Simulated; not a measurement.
**Single-point calculation of Cd7S8 (charge −2)**

Cd7S8 (defect cell, 15 atoms in the cell, total charge −2), computed with DFT, PBEsol, dispersion d3bjatm, plane waves, PAW, no spin polarisation.

The structure derives from an entry of the Crystallography Open Database.

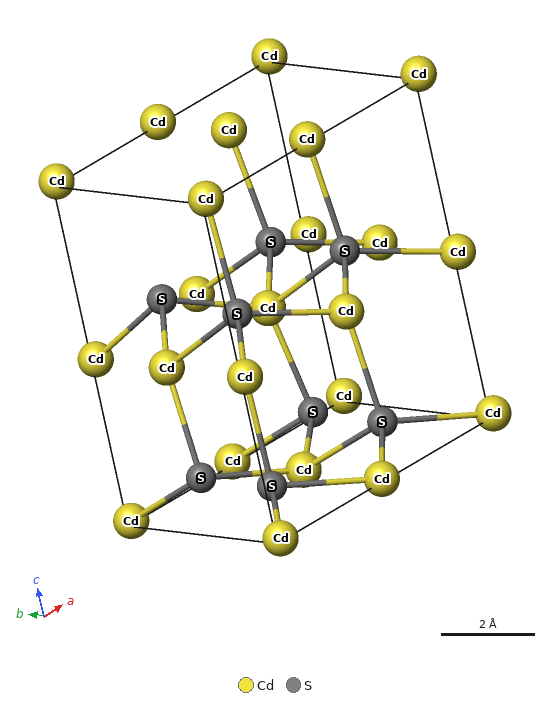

Fig. 1: The structure as given in the input (ball-and-stick view of the cell of the calculation, seen at an oblique angle). Near neighbours in the crystal (not all of them lie inside the picture): Cd has 4 S at 2.50 to 2.60 Å; S has 3 Cd at 2.50 Å; S has 4 Cd at 2.54 to 2.60 Å.

Input file:
```yaml
crystal:
  lattice:
    - [-5.8241960529, 5.8241960529, 0.0]
    - [-5.8241960529, 0.0, 5.8241960529]
    - [0.0, 5.8241960529, 5.8241960529]
  atoms:
    - { symbol: Cd, position: [-0.5120325153, 0.5120325153, 0.0120325153] }
    - { symbol: Cd, position: [0.4879674847, -0.0120325153, 0.0120325153] }
    - { symbol: Cd, position: [0.4879674847, 0.5120325153, 0.4879674847] }
    - { symbol: Cd, position: [0.0120325153, -0.0120325153, 0.0120325153] }
    - { symbol: Cd, position: [0.0120325153, 0.5120325153, 0.4879674847] }
    - { symbol: Cd, position: [0.5, 0.0, 0.5] }
    - { symbol: Cd, position: [0.0120325153, -0.0120325153, 0.4879674847] }
    - { symbol: S, position: [0.6441341896, 0.6186219368, 0.1186219368] }
    - { symbol: S, position: [0.1186219368, 0.6186219368, 0.1186219368] }
    - { symbol: S, position: [0.6260614162, 0.1260614162, 0.1218157515] }
    - { symbol: S, position: [0.6260614162, 0.6218157515, 0.6260614162] }
    - { symbol: S, position: [0.1186219368, 0.1441341896, 0.1186219368] }
    - { symbol: S, position: [0.1186219368, 0.6186219368, 0.6441341896] }
    - { symbol: S, position: [0.6260614162, 0.1260614162, 0.6260614162] }
    - { symbol: S, position: [0.1218157515, 0.1260614162, 0.6260614162] }
total_charge: -2
basis:
  ecutwfc: 420
  ecutrho_ratio: 6
kpoints:
  mp_grid: { grid: [4, 4, 4] }
hamiltonian:
  xc: pbesol
  dispersion: d3bjatm
scf:
  occupations: { method: fermi_dirac, width: 0.001 }
output:
  forces: true
  eigenvalues: true
  stress: true
```

Hardware: 4 threads of Intel Xeon @ 2.90GHz (Ice Lake), 192 GiB of memory available, shared host.

Launched with:
```bash
dft run input.yaml --threads 4 --pin off --max-ram 9216MiB --backend cpu --events-out ev --progress --plain --runs-dir out
```

Log:
```
Engine: dft, x86_64-unknown-linux-gnu
Pseudopotentials: kind: paw
Pseudopotential: Cd, paw, valence charge 20, recommended cutoff 420 eV (normal), Cd.paw
Pseudopotential: S, paw, valence charge 6, recommended cutoff 420 eV (normal), S.paw
Functional definition: PBEsol
  exchange = pbesol_x
  correlation = pbesol_c
Crystal: 15 atoms, lattice volume = 395.128 Å³
Basis set: ecut = 420 eV, 7727 PW (Γ), exchange–correlation on 144×144×144 points (8 copies of the dense FFT grid, shifted against one another)
Bands: 114, of which v1, the nominal top of the filled ones, is band 95 counted from 1 (94 counted from 0)
Symmetry: 24 space group operations
Space group: F-43m (ITA 216), of the structure as read, at distance tolerance 7.3e-5 Å
k-points: 8 of 64 (time reversal used)
Non-local potential: Cd, projectors of the file, l = 0: 3, l = 1: 2, l = 2: 2, l = 3: 1
Non-local potential: S, projectors of the file, l = 0: 2, l = 1: 2, l = 2: 2
PAW form: soft (Blöchl's): semilocal exchange-correlation on the pseudo side does not see the compensation charge
PAW frozen core: Cd, regenerated for the run's functional, and the local potential with it (the file was generated under x = pbe(κ = 0.804, μ = 0.2195149727645171), c = pbe(β = 0.06672455060314922))
PAW frozen core: S, regenerated for the run's functional, and the local potential with it (the file was generated under x = pbe(κ = 0.804, μ = 0.2195149727645171), c = pbe(β = 0.06672455060314922))
PAW one-centre angular grid: Cd, 590 points (default); XC on 64 Gauss nodes
PAW one-centre angular grid: S, 110 points (default); XC on 64 Gauss nodes
Initial density: superposition of atomic densities (neutral atoms scaled as one to the charged cell's electrons: chi_scale 0, normalization atom), corrected by the library's trained network
Initial wavefunctions: pseudopotential atomic-orbital guess
Functional: x = pbesol(κ = 0.804, μ = 0.12345679012345678), c = pbesol(β = 0.046)
SCF iter   1: F=—  HF=-64370.032110 eV  |F-HF|=—  |Δ(HF+E_count)|=         —  Δρ=5.40e-2  dr2=1.31e1  ethr=1.77e-3  ⟨swp⟩=6.2  Hψ=3413  notcnv=0  defer=25
preconditioner: auto → Resta (q_TF=auto, 2.415 Å⁻¹)  ε∞=5.5  [insulator: Δε(μ)=1.175 eV  Ē_g=10.233 eV  σ=0.001 eV  W_gap=1.00  n_scr=112 (ndim 8)  ℏωp=21.6 eV  f_vac=0.129  D(μ)=0.00/eV (n_scr^D=0)  ε∞_Penn≈5.5]
SCF iter   2: F=—  HF=-64365.928917 eV  |F-HF|=—  |Δ(HF+E_count)|=    4.10e0  Δρ=8.36e-3  dr2=7.23e-1  ethr=1.77e-3  ⟨swp⟩=3.0  Hψ=1933  notcnv=0  defer=93
SCF iter   3: F=—  HF=-64365.760074 eV  |F-HF|=—  |Δ(HF+E_count)|=   1.69e-1  Δρ=4.58e-3  dr2=1.80e-1  ethr=3.81e-4  ⟨swp⟩=2.6  Hψ=1401  notcnv=0  defer=61
automatic band count: iteration 3 solves 110 bands in place of 114: the levels show a gap, and the empty bands left out lie too high to hold charge; the band table lists the bands solved (type scf.n_extra_bands for more)
SCF iter   4: F=—  HF=-64365.719609 eV  |F-HF|=—  |Δ(HF+E_count)|=   4.05e-2  Δρ=1.29e-3  dr2=1.15e-2  ethr=9.45e-5  ⟨swp⟩=3.0  Hψ=1441  notcnv=0  defer=61
SCF iter   5: F=—  HF=-64365.720387 eV  |F-HF|=—  |Δ(HF+E_count)|=   7.79e-4  Δρ=4.57e-4  dr2=1.39e-3  ethr=6.07e-6  ⟨swp⟩=2.6  Hψ=1580  notcnv=0  defer=64
SCF iter   6: F=—  HF=-64365.720998 eV  |F-HF|=—  |Δ(HF+E_count)|=   6.11e-4  Δρ=1.90e-4  dr2=1.70e-4  ethr=7.34e-7  ⟨swp⟩=3.0  Hψ=1397  notcnv=0  defer=64
SCF iter   7: F=—  HF=-64365.721087 eV  |F-HF|=—  |Δ(HF+E_count)|=   8.93e-5  Δρ=5.71e-5  dr2=1.49e-5  ethr=8.96e-8  ⟨swp⟩=3.0  Hψ=1416  notcnv=0  defer=64
SCF iter   8: F=—  HF=-64365.720847 eV  |F-HF|=—  |Δ(HF+E_count)|=   2.41e-4  Δρ=2.35e-5  dr2=2.48e-6  ethr=7.82e-9  ⟨swp⟩=2.0  Hψ=1632  notcnv=0  defer=64
SCF iter   9: F=—  HF=-64365.720848 eV  |F-HF|=—  |Δ(HF+E_count)|=   1.18e-6  Δρ=8.40e-6  dr2=3.25e-7  ethr=1.30e-9  ⟨swp⟩=2.0  Hψ=1576  notcnv=0  defer=64
SCF iter  10: F=-64365.720848 eV  HF=-64365.720848 eV  |F-HF|=2.62e-8  |Δ(HF+E_count)|=   1.45e-7  Δρ=2.51e-6  dr2=3.40e-8  ethr=5.26e-11  ⟨swp⟩=11.1  Hψ=3741  notcnv=0
SCF 1 converged in 10 iterations: F = -64365.720848 eV  dr2 = 3.40e-8
  greatest PAW one-centre occupation: 1.000 electrons in one spin orbital (limit 2), on the Cd atom at site 6 (counted from 0), in its partial waves of l = 0
```

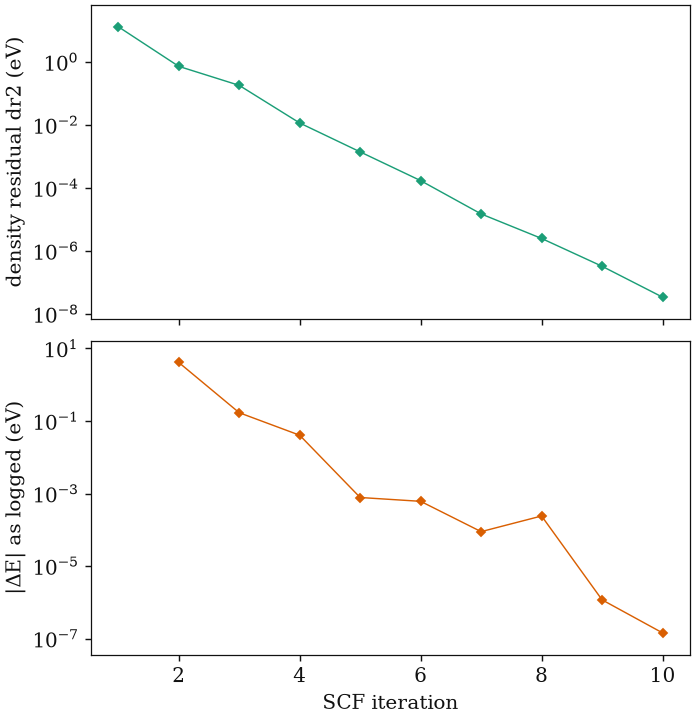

Fig. 2: Convergence of the self-consistent field: density residual dr2 and size of the energy change against the SCF iteration. The residual falls at every step.

```
SCF converged after 10 iterations
Free energy (F): -64365.720848 eV
Harris-Foulkes:  -64365.720848 eV  (|F-HF|=2.62e-8)
Internal energy: -64365.720848 eV  (E = F + TS)
E sigma→0 (E₀):  -64365.720848 eV
Fermi energy:    6.518362 eV
--- Per-component energies (eV) ---
  E_band       = -3732.176391
  E_kinetic    = 4400.747538
  E_local      = -30216.131524  (includes V_loc(G=0)·N_el)
  E_nonlocal   = 489.868623
  E_hartree    = 13837.547967
  E_xc         = -2008.533884
  E_vxc        = -2260.830921  (∫ρ·V_xc dr)
  E_paw        = -32773.524087  (= ΣΔE_a)
  E_vpaw       = -3820.939667  (= ΣTr[D̂ρ^β])
  E_aug_tail   = 0.000019  (compensation charges beyond the density's cutoff)
  E_ewald      = -18095.052827
  E_disp       = -3.531985  (pairwise vdW)
  E_core_change = 2.889312  (= ΣΔE_core)
  E_smearing   = -0.000000  (= −TS)
  E_closure    = 0.000000  (closes the sum)
  E_deformation_potential = -23.642341  (in the stress; not in F)
  Σ components = -64365.720848   (vs F -64365.720848, Δ=0.00e0)
--- Forces (eV/Å), atoms counted from 1 ---
  atom   1  Cd     0.00000000    -0.00000000    -0.00254754
  atom   2  Cd    -0.00254754    -0.00000000     0.00000000
  atom   3  Cd     0.00000000     0.00254754     0.00000000
  atom   4  Cd     0.00000000    -0.00254754     0.00000000
  atom   5  Cd     0.00254754    -0.00000000    -0.00000000
  atom   6  Cd     0.00000000    -0.00000000     0.00000000
  atom   7  Cd     0.00000000    -0.00000000     0.00254754
  atom   8  S     -0.00207059     0.00207059    -0.00207059
  atom   9  S      0.00207059    -0.00207059    -0.00207059
  atom  10  S      0.00153647     0.00153647     0.00153647
  atom  11  S     -0.00153647    -0.00153647     0.00153647
  atom  12  S     -0.00207059    -0.00207059     0.00207059
  atom  13  S      0.00207059     0.00207059     0.00207059
  atom  14  S      0.00153647    -0.00153647    -0.00153647
  atom  15  S     -0.00153647     0.00153647    -0.00153647
  max |Σ_I F_I| component: 1.39e-17 eV/Å
--- Stress (GPa, compression-positive) ---
       -3.169374      -0.000000       0.000000
        0.000000      -3.169374      -0.000000
        0.000000      -0.000000      -3.169374
  P = ⅓ Tr σ = -3.1694 GPa (-31.694 kbar)
--- Band table (eV; the first three rows and the last of 8) ---
  k-point 0: bands = ["-95.7381", "-95.4659", "-95.4658", "-95.4658", "-95.4658", "-95.4658", "-95.4658", "-56.8359", "-56.8359", "-56.8359", "-56.5874", "-56.5874", "-56.5874", "-56.5872", "-56.5872", "-56.5872", "-56.5590", "-56.5585", "-56.5585", "-56.5585", "-56.5583", "-56.5583", "-56.5445", "-56.5445", "-56.5445", "-56.5442", "-56.5442", "-56.5442", "-6.4089", "-6.0313", "-6.0313", "-6.0313", "-5.7829", "-5.5611", "-5.5611", "-5.5611", "-2.0191", "-2.0191", "-2.0191", "-1.9149", "-1.9149", "-1.8238", "-1.8238", "-1.8238", "-1.8205", "-1.8205", "-1.8205", "-1.8004", "-1.8004", "-1.7427", "-1.5966", "-1.5966", "-1.5910", "-1.5910", "-1.5910", "-1.5075", "-1.5075", "-1.5075", "-1.4638", "-1.4638", "-1.4638", "-1.4538", "-1.4538", "-1.4191", "-1.2567", "-1.2567", "-1.2567", "-1.1296", "-1.1296", "-1.1296", "-1.0700", "1.4616", "1.4616", "1.4616", "1.4859", "1.8501", "1.8501", "3.2130", "3.9970", "3.9970", "3.9970", "4.2075", "4.2075", "4.2075", "5.1447", "5.1447", "5.1447", "5.2218", "5.2218", "5.3147", "5.3147", "5.3147", "6.0110", "6.0110", "6.0110", "7.0246", "8.6767", "8.6767", "8.6767", "9.1087", "9.3224", "9.3224", "9.3224", "9.9497", "9.9497", "11.3755", "12.3008", "12.3008", "12.3008", "12.6777"]
  k-point 1: bands = ["-95.7381", "-95.4659", "-95.4658", "-95.4658", "-95.4658", "-95.4658", "-95.4658", "-56.8359", "-56.8359", "-56.8359", "-56.5874", "-56.5874", "-56.5874", "-56.5872", "-56.5872", "-56.5872", "-56.5589", "-56.5585", "-56.5585", "-56.5585", "-56.5583", "-56.5583", "-56.5445", "-56.5445", "-56.5445", "-56.5443", "-56.5443", "-56.5442", "-6.3549", "-6.0697", "-6.0267", "-6.0267", "-5.7732", "-5.5893", "-5.5678", "-5.5678", "-2.0057", "-2.0057", "-1.9958", "-1.9036", "-1.9036", "-1.8340", "-1.8340", "-1.8255", "-1.8227", "-1.8227", "-1.7911", "-1.7771", "-1.7771", "-1.7049", "-1.6356", "-1.6356", "-1.6202", "-1.5924", "-1.5924", "-1.5488", "-1.5134", "-1.5134", "-1.4889", "-1.4889", "-1.4631", "-1.4631", "-1.4620", "-1.4310", "-1.4230", "-1.2362", "-1.2362", "-1.1404", "-1.1404", "-1.1373", "-1.0900", "1.6246", "1.6246", "1.6281", "1.9848", "1.9848", "1.9926", "3.2971", "3.8148", "3.8148", "3.9790", "4.1443", "4.2886", "4.2886", "4.6661", "4.6661", "4.6712", "4.9639", "5.1066", "5.1066", "5.3278", "5.3278", "5.3711", "5.9353", "5.9353", "7.8221", "8.7783", "9.2658", "9.2658", "9.4862", "9.6437", "9.6437", "9.7360", "10.3016", "10.3016", "11.4622", "11.9632", "12.0069", "12.0069", "12.3851"]
  k-point 2: bands = ["-95.7381", "-95.4659", "-95.4658", "-95.4658", "-95.4658", "-95.4658", "-95.4658", "-56.8359", "-56.8359", "-56.8359", "-56.5874", "-56.5874", "-56.5874", "-56.5872", "-56.5872", "-56.5872", "-56.5589", "-56.5586", "-56.5585", "-56.5585", "-56.5583", "-56.5583", "-56.5445", "-56.5445", "-56.5445", "-56.5443", "-56.5443", "-56.5442", "-6.2687", "-6.1420", "-6.0221", "-6.0221", "-5.7566", "-5.6232", "-5.5746", "-5.5746", "-1.9914", "-1.9914", "-1.9671", "-1.8886", "-1.8886", "-1.8382", "-1.8382", "-1.8332", "-1.8332", "-1.7634", "-1.7335", "-1.7335", "-1.7298", "-1.7092", "-1.6974", "-1.6974", "-1.6797", "-1.6142", "-1.5904", "-1.5833", "-1.5833", "-1.5389", "-1.5389", "-1.5023", "-1.5023", "-1.4724", "-1.4724", "-1.4587", "-1.4428", "-1.2138", "-1.2138", "-1.1550", "-1.1550", "-1.1375", "-1.0948", "1.8123", "1.8866", "1.8866", "2.0508", "2.0508", "2.8809", "3.2088", "3.6521", "3.7603", "3.7603", "4.0087", "4.0417", "4.0417", "4.4364", "4.4802", "4.4802", "4.6393", "4.9026", "4.9026", "4.9102", "5.4165", "5.4165", "5.8243", "5.8243", "8.4680", "8.7465", "9.7606", "9.7606", "9.8152", "10.0322", "10.0322", "10.5427", "10.9712", "10.9712", "11.1078", "11.4806", "11.4806", "11.6817", "12.2429"]
  k-point 7: bands = ["-95.7381", "-95.4659", "-95.4658", "-95.4658", "-95.4658", "-95.4658", "-95.4658", "-56.8359", "-56.8359", "-56.8359", "-56.5874", "-56.5874", "-56.5874", "-56.5872", "-56.5872", "-56.5872", "-56.5589", "-56.5585", "-56.5585", "-56.5585", "-56.5583", "-56.5583", "-56.5445", "-56.5445", "-56.5445", "-56.5443", "-56.5443", "-56.5442", "-6.1820", "-6.1726", "-6.0413", "-6.0387", "-5.7284", "-5.6886", "-5.5688", "-5.5685", "-1.9800", "-1.9674", "-1.9596", "-1.8860", "-1.8809", "-1.8327", "-1.8325", "-1.8284", "-1.7966", "-1.7824", "-1.7550", "-1.7433", "-1.7329", "-1.7255", "-1.6973", "-1.6756", "-1.6517", "-1.6381", "-1.6033", "-1.5694", "-1.5595", "-1.5338", "-1.5235", "-1.5144", "-1.5085", "-1.4809", "-1.4778", "-1.4771", "-1.4588", "-1.4493", "-1.4084", "-1.0992", "-1.0865", "-1.0696", "-1.0312", "1.8491", "1.9693", "2.0529", "2.4052", "2.8618", "2.9059", "3.0564", "3.2845", "3.3548", "3.5048", "3.8459", "4.2928", "4.3357", "4.3571", "4.3669", "4.4257", "4.5349", "4.7355", "4.7529", "4.8660", "5.1301", "5.1812", "5.5520", "5.6018", "9.3635", "9.5666", "9.6398", "9.9746", "10.4590", "10.5868", "10.6529", "10.7449", "10.9185", "10.9651", "11.0221", "11.3250", "11.4339", "11.7433", "11.9699"]
```

Summary:

- outcome: converged
- electrons treated: 190
- free energy: −64365.7208 eV
- Fermi energy: 6.518 eV
- gap on the k-point mesh: 1.01 eV
- pressure: −3.17 GPa
- largest force (length of the vector): 0.004 eV/Å
- wall time: 9.1 s (CPU time 32 s)
- peak memory: 1.3 GiB

Remarks:

Settings chosen away from the usual ones: scf.occupations.method set to fermi_dirac (from gaussian); scf.occupations.width set to 0.001 (from 0.05); basis.ecutrho_ratio set to 6; hamiltonian.dispersion set to d3bjatm.
